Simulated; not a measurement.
# Dielectric function and optical constants of AlAs, part 2 of 2

Wanted: where AlAs starts to absorb, how strongly, and its refractive index.

DFT, PBE, plane-wave PAW, default files, scalar-relativistic, independent-particle optical response without local fields.

So far. Step 2 (Ground state and bands): There is a gap, 1.44 eV on the path, so no carriers' term is needed. The cell is left with a pressure of 2.6 GPa, as it stands unrelaxed at this level.

### Step 3. Spectrum (continued)

Table of Re ε, any direction by photon energy:

```csv
photon energy (eV),"Re ε, any direction"
0,9.87
2,12.8
4,24.0
6,-6.42
8,-3.55
10,-2.00
12,-0.916
14,-0.289
16,-0.0121
18,0.238
20,0.374
```

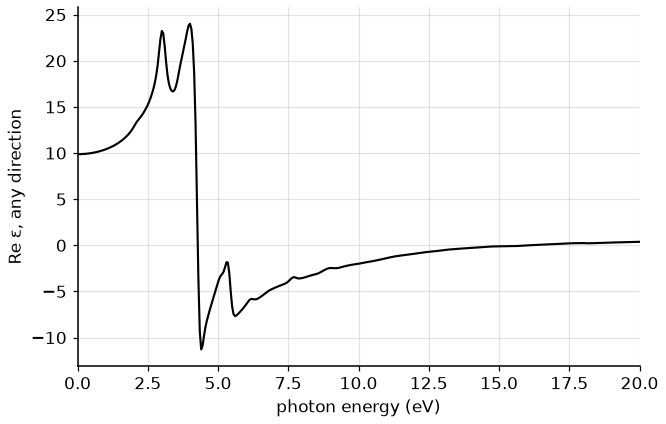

Re ε, any direction against photon energy.

The loss function −Im 1/ε at q → 0, any direction has structure finer than the step of the table below, so its rows give means over 2 eV, whole bins alone (the curve runs from 0 to 20 eV). Peaks (eV: height): 16.3: 5.22.

Loss function −Im 1/ε at q → 0, any direction against energy loss; means over each step:

```csv
energy loss (eV),"loss function −Im 1/ε at q → 0, any direction"
2,0.00200
4,0.0319
6,0.0800
8,0.141
10,0.216
12,0.470
14,1.83
16,4.15
18,2.20
```

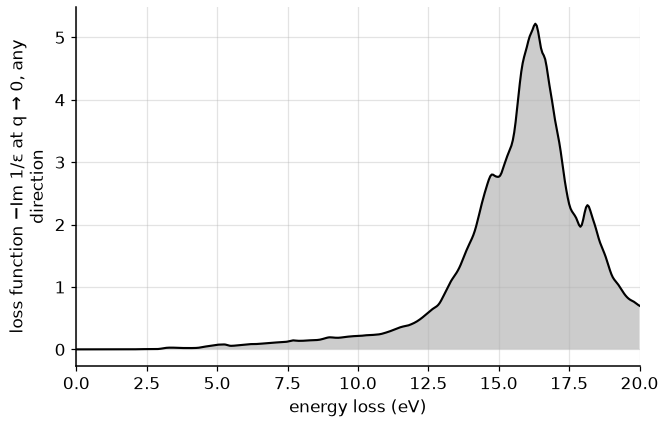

Loss function −Im 1/ε at q → 0, any direction, plotted against energy loss.

Reflectivity at normal incidence, any direction against photon energy; read off at these points:

```csv
photon energy (eV),"reflectivity at normal incidence, any direction (%)"
0.0,26.7
2.0,31.8
4.0,53.0
4.4,67.2
5.7,61.8
6.0,60.8
8.0,59.5
10.0,62.2
10.8,66.2
12.0,63.8
14.0,46.9
16.0,31.9
18.0,11.1
20.0,5.84
```

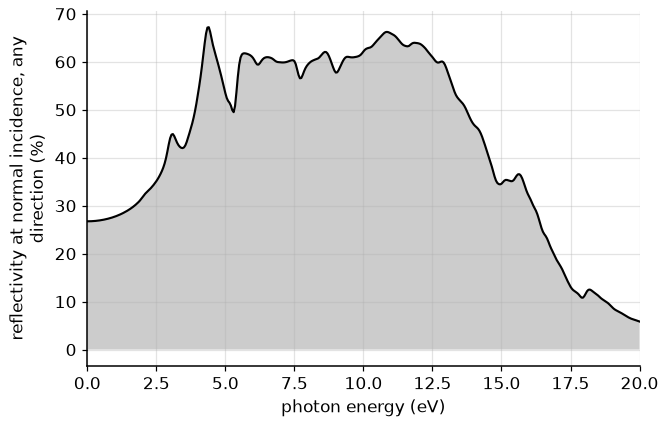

Reflectivity at normal incidence, any direction, plotted against photon energy.

Table of refractive index n and extinction k by photon energy:

```csv
photon energy (eV),n,k
0,3.14,0
2,3.58,0.00800
4,5.39,2.24
6,1.34,2.87
8,0.703,2.01
10,0.385,1.47
12,0.222,0.982
14,0.257,0.595
16,0.311,0.330
18,0.525,0.195
20,0.618,0.0857
```

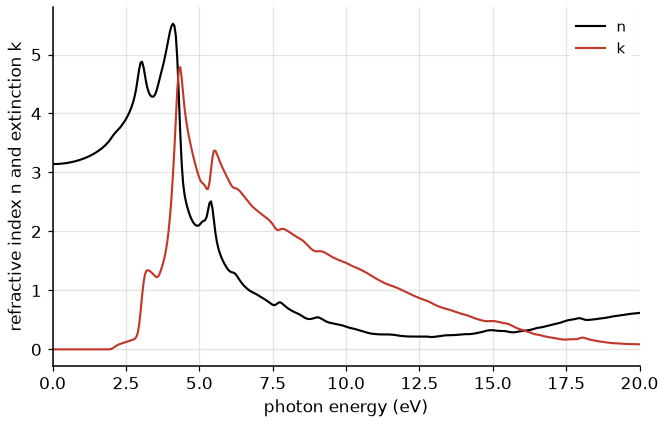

Refractive index n and extinction k against photon energy.

Optical constants at common wavelengths, from n + ik = √ε:

```csv
wavelength (nm),n,k,R (%),1/α
1550,3.19,0.000,27.4,over 1 mm
1064,3.26,0.000,28.1,over 1 mm
633,3.55,0.003,31.4,16 µm
405,4.86,0.955,44.8,34 nm
365,4.28,1.292,42.1,22 nm
308,5.43,2.403,53.9,10 nm
193,1.14,2.658,60.8,5.8 nm
```

Rows near the edge hang on the gap, which this functional as a rule makes too small, and phonon-assisted absorption is left out.

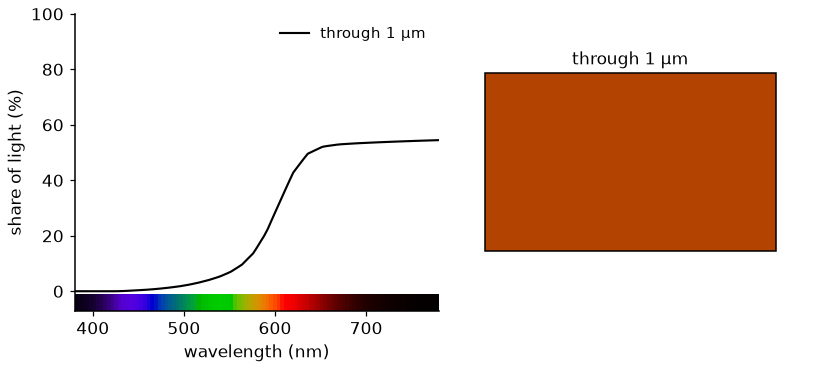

Light through 1 µm across the visible range, with the colour that it makes of daylight (sRGB).

Through 1 µm of it, D65 light comes out orange (x = 0.589, y = 0.391; 13 % transmitted). A larger true gap would move the edge to shorter wavelengths and change the colour.

The f-sum over the summed bands holds 8.5 of the cell's 18 electrons outside the frozen cores, 10 of which lie in bands more than 12 eV below the Fermi level, whose transitions come at higher energies. Up to 20 eV the strength has a mean oscillator energy of 5.1 eV, close to the main peak.

### Step 4. Results

- gap on the path: 1.44 eV
- least direct gap on the path: 2.05 eV
- electronic dielectric constant ε∞, mean over x, y and z (by symmetry where fewer were run) (independent particles): 9.87
- absorption onset, first axis (α over 10⁴ cm⁻¹, or the direct gap if that lies higher): 2.13 eV
- main peak of Im epsilon, first axis: 4.25 eV
- centre of weight of the strongest loss peak in the window, first axis: 16.2 eV
- photocurrent from vertical transitions in a film 500 nm thick on a perfect mirror (two passes), AM1.5G, no front reflection, all carriers collected: 11.8 mA/cm²

What this shows: At this level (PBE, independent particles) AlAs has ε∞ = 9.87 and n = 3.19 at 1550 nm; absorption sets in near 2.1 eV, and Im ε peaks at 4.2 eV. The gap is indirect (1.44 eV), so absorption without phonons can begin only at the direct gap of 2.05 eV. The absorption coefficient passes 10⁴ cm⁻¹ at 2.13 eV, inside the visible range. The strongest loss structure up to 20 eV has its centre of weight at 16.2 eV; a free-electron gas of the 8.5 electrons in the f-sum would put its plasmon at 16.1 eV. Distinct maxima of Im ε, read by a parabola through the highest points, lie at 4.25 eV (43) and 5.44 eV (16). The f-sum over the summed bands holds 8.5 of the cell's 18 electrons outside the frozen cores, 10 of which lie in bands more than 12 eV below the Fermi level, whose transitions come at higher energies. Up to 20 eV the strength has a mean oscillator energy of 5.1 eV, close to the main peak. Through 1 µm of it, D65 light comes out orange (x = 0.589, y = 0.391; 13 % transmitted). A larger true gap would move the edge to shorter wavelengths and change the colour. Excitons and phonon-assisted transitions are missing, and so are local fields; PBE gaps are as a rule too small, which pulls the onset down and ε∞ up. In the base run ε includes the program's bounded estimate of what the bands above those summed add.

Measured cost of this study's runs, whether or not they are used above (PBE, AlAs, 2 atoms, k-mesh 7×7×7, cutoff 420 eV), all on 4 threads of Arm Neoverse V1, shared host:

| run | dense mesh | wall time |
| --- | --- | --- |
| SCF and bands | – | 1.2 s |
| SCF and optical response | 10×10×10 | 9.1 s |

[Logs are printed without paths, hosts, clocks, repeated set-up lines and the standing remarks that a program may print on its own settings, such as how far it seeks lower states.]

[Hosts, paths, dates, database ids (printed as entryN), source tags and the programs' standing remarks are cut or masked in the printed files.]
